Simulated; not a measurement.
# The crystal structure of Ag₃PO₄

Ag₃PO₄ in the cubic space group P4̄3n, a = 6.019 Å. The picture shows the structure after relaxing cell and atoms with r²SCAN.

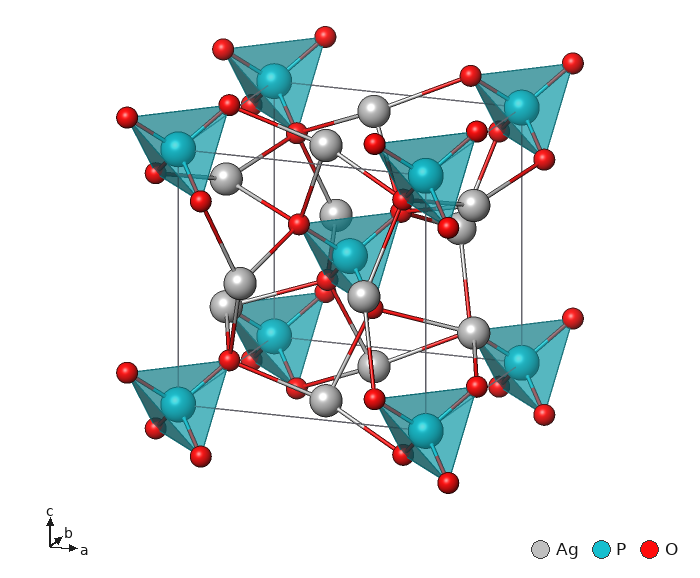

The P atoms sit inside the shaded polyhedra. Thin lines mark the conventional cell. Atoms beyond the cell are drawn where they complete the neighbours of those inside.

Each Ag has four O neighbours, 2.38 Å away. Each P has four O neighbours, 1.55 Å away, at the corners of a regular tetrahedron. No two PO₄ tetrahedra have an atom in common. Each O is bound to three Ag and one P. The bonds link all atoms into one three-dimensional net.

The conventional cell holds 2 formula units in 218.1 Å³, which makes a density of 6.37 g/cm³.

Run time: 57 s on 8 threads of Arm Neoverse V1, shared host (cell relaxation, r2SCAN, Ag3PO4, 16 atoms, k-mesh 6×6×6, cutoff 500 eV).
